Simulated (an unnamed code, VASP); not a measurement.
# GaN: VASP beside the unnamed code, part 3 of 3

Wanted: the spread between two codes on one cell, functional and k mesh.  Valence electrons are named where the data sets of a main pair hold unlike numbers.

VASP 6.6.1 and the unnamed code.

So far. Step 4 (Differences): The forces differ by 1.9 meV/Å r.m.s., which is 2.2 % of the r.m.s. force of 0.088 eV/Å (both taken over all components). Among the levels compared at these points, filled levels agree within 5 meV and empty ones within 17 meV.

The database entry behind the starting cell differs from later determinations by our own check (about 0.3 % short, ideal inner coordinate), so it need not match the best structure at ambient conditions.

### 5. VASP: band structure, PBE-EpsX with an exact-exchange share of 0.172 (continued)

Level of this step: PBE-EpsX, exact-exchange share 1/5.798; plane waves and PAW (Ga_d, N) (VASP).

Numbers of over 12 decimals in the logs are rounded to 6 here.

OUTCAR, selected parts (step 5):

```text
 POSITION                                       TOTAL-FORCE (eV/Angst)
 -----------------------------------------------------------------------------------
     -0.00000      1.83597      0.00000        -0.000000     -0.000000     -0.147078
      1.59000      0.91799      2.58300        -0.000000      0.000000     -0.147078
     -0.00000      1.83597      1.93725        -0.000000     -0.000000      0.147078
      1.59000      0.91799      4.52025         0.000000     -0.000000      0.147078
 -----------------------------------------------------------------------------------
    total drift:                                0.000001     -0.000004     -0.000526

  FREE ENERGIE OF THE ION-ELECTRON SYSTEM (eV)
  ---------------------------------------------------
  free  energy   TOTEN  =       -29.0913371649 eV

  energy  without entropy=      -29.0913371649  energy(sigma->0) =      -29.09133716

[... 2 parts as in an earlier step ...]

[... 1 further part left out ...]
[key lines of the parts left out:]
E-fermi :   4.7074
```

### 6. The unnamed code: band structure, PBE-EpsX with an exact-exchange share of 0.172

The same cell, functional, mesh and smearing now go to the unnamed code, which takes its cutoff from its data sets.

The input, input.yaml:

```yaml
crystal:
  lattice:
    - [3.18, 0.0, 0.0]
    - [-1.59, 2.753960784, 0.0]
    - [0.0, 0.0, 5.166]
  atoms:
    - { symbol: Ga, position: [0.3333333333, 0.6666666667, 0.0] }
    - { symbol: Ga, position: [0.6666666667, 0.3333333333, 0.5] }
    - { symbol: "N", position: [0.3333333333, 0.6666666667, 0.375] }
    - { symbol: "N", position: [0.6666666667, 0.3333333333, 0.875] }
hamiltonian:
  xc: { exchange: pbe, correlation: pbe, exx: { coeff: 0.172 } }
  pseudopotentials: { kind: paw }
kpoints:
  mp_grid: { grid: [5, 5, 3] }
  band_path:
    path:
      - [0.0, 0.0, 0.0]
      - [0.4, 0.0, 0.0]
      - [0.4, 0.2, 0.0]
      - [0.2, 0.2, 0.0]
      - [0.0, 0.0, 0.1]
      - [0.0, 0.0, 0.5]
      - [0.4, 0.0, 0.5]
      - [0.4, 0.2, 0.5]
      - [0.2, 0.2, 0.5]
      - [0.5, 0.0, 0.4]
      - [0.33333, 0.33333, 0.0]
      - [0.33333, 0.33333, 0.5]
    npoints: 1
scf:
  occupations: { method: gaussian, width: 0.02 }
  n_extra_bands: 8
output:
  forces: true
  stress: true
  eigenvalues: true
```

Launch:

```
dft run input.yaml --threads 4 --pin off --max-ram 9216MiB --backend cpu --events-out ev --progress --plain --runs-dir out
```

Log:

```text
[...]
Crystal: 4 atoms, lattice volume = 45.242 Å³
Basis set: ecut = 420 eV, 881 PW (Γ), exchange–correlation on 48×48×72 points (8 copies of the dense FFT grid, shifted against one another)
Bands: 26, of which v1, the nominal top of the filled ones, is band 18 counted from 1 (17 counted from 0)
Symmetry: 12 space group operations
[...]
k-points: 10 of 75 (time reversal used)
[...]
--- Band table (eV; the first three rows and the last of 10) ---
  k-point 0: bands = [... 14 lower, 7.9013, 8.9755, 9.0309, 9.0309, 12.3400, 14.8133, 20.0220, 20.5549, ... 4 higher]
  k-point 1: bands = [... 14 lower, 8.1710, 8.1710, 8.7351, 8.7351, 14.0664, 14.9623, 19.3621, 19.7572, ... 4 higher]
  k-point 2: bands = [... 14 lower, 6.7609, 7.1738, 8.5203, 8.6754, 14.2865, 16.4143, 18.4418, 19.3847, ... 4 higher]
  k-point 9: bands = [... 14 lower, 4.7350, 5.9320, 6.6534, 7.3758, 15.8280, 17.0743, 18.2544, 18.5160, ... 4 higher]
[key lines of the parts left out:]
Free energy (F): -8336.592878 eV
Fermi energy:    10.685456 eV
P = ⅓ Tr σ = 2.7985 GPa (27.985 kbar)
```

Wall time 22 s (4 threads of Arm Neoverse V2, shared host); peak memory 0.76 GiB; 75 s of CPU time.

### 7. Comparison

Both answers:

```tsv
quantity	unnamed code	VASP	difference
gap over the path points (eV)	3.309	3.332	-0.023
```

Forces (eV/Å; atoms numbered as in POSCAR):

```tsv
atom	unnamed code x, y, z	VASP x, y, z
Ga1	0.000, 0.000, -0.150	0.000, 0.000, -0.147
Ga2	0.000, 0.000, -0.150	0.000, 0.000, -0.147
N3	0.000, 0.000, 0.150	0.000, 0.000, 0.147
N4	0.000, 0.000, 0.150	0.000, 0.000, 0.147
```

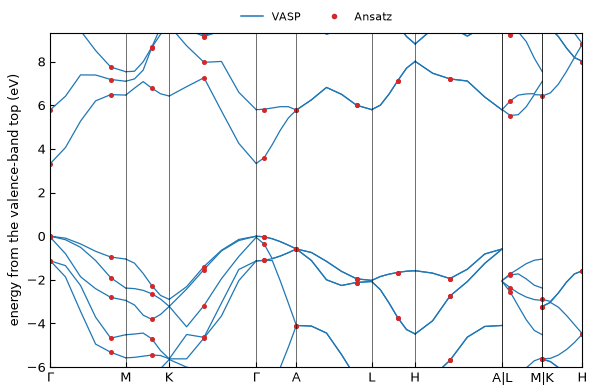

Bands from VASP (lines) and levels from the unnamed code (dots). Dots without a line are higher empty bands that the VASP plot leaves out.

Levels at points of the path, from each program's valence-band top (eV; 4 filled, then empty):

```tsv
k (reciprocal lattice)	unnamed code	VASP
0.000 0.000 0.000	-1.13 -0.06 0.00 0.00 3.31 5.78 10.99	-1.13 -0.05 0.00 0.00 3.33 5.80 11.01
0.400 0.000 0.000	-4.67 -2.80 -1.91 -0.95 6.48 7.17 7.75	-4.67 -2.80 -1.90 -0.95 6.49 7.18 7.75
0.400 0.200 0.000	-4.71 -3.81 -2.64 -2.27 6.78 8.64 8.66	-4.70 -3.81 -2.64 -2.27 6.79 8.65 8.67
0.200 0.200 0.000	-4.64 -3.18 -1.53 -1.39 7.25 7.96 9.14	-4.63 -3.18 -1.52 -1.39 7.26 7.97 9.15
0.000 0.000 0.100	-1.10 -0.37 -0.03 -0.03 3.58 5.80 10.91	-1.11 -0.37 -0.03 -0.03 3.60 5.82 10.93
0.000 0.000 0.500	-0.58 -0.58 -0.58 -0.58 5.76 5.76 10.17	-0.58 -0.58 -0.58 -0.58 5.78 5.78 10.17
0.400 0.000 0.500	-2.12 -2.12 -1.95 -1.95 5.99 5.99 9.50	-2.12 -2.12 -1.95 -1.95 6.00 6.00 9.51
0.400 0.200 0.500	-3.74 -3.74 -1.66 -1.66 7.12 7.12 9.68	-3.74 -3.74 -1.66 -1.66 7.13 7.13 9.68
0.200 0.200 0.500	-2.75 -2.75 -1.94 -1.94 7.20 7.20 9.58	-2.74 -2.74 -1.94 -1.94 7.21 7.21 9.59
0.500 0.000 0.400	-2.56 -2.36 -1.78 -1.73 5.52 6.19 9.23	-2.56 -2.36 -1.78 -1.73 5.53 6.20 9.23
```

The forces differ by 1.4 meV/Å r.m.s., which is 1.7 % of the r.m.s. force of 0.085 eV/Å (both taken over all components). Among the levels compared at these points, filled levels agree within 7 meV and empty ones within 23 meV.

### 8. Results

```yaml
largest_difference_of_a_filled_level_at_the_path_points_band_structure_hse06: 5.3 meV
largest_difference_of_a_filled_level_at_the_path_points_band_structure_pbe_epsx_with_an_exact_exchange_share_of_0p172: 7.2 meV
```

**Reading.** The largest difference of a filled level at the path points is 7.2 meV (band structure, PBE-EpsX with an exact-exchange share of 0.172), within the 80 meV picked in this series as the mark of a large difference. How closely two codes agree says nothing of how well the functional describes the real material.

[Lines on the potential files, build, host, timing and source positions are cut from VASP's logs without a mark.]

[Logs are printed without paths, hosts, clocks, repeated set-up lines and the standing remarks that a program may print on its own settings, such as how far it seeks lower states.]

[Hosts, paths, dates, database ids (printed as entryN), source tags and the programs' standing remarks are cut or masked in the printed files.]
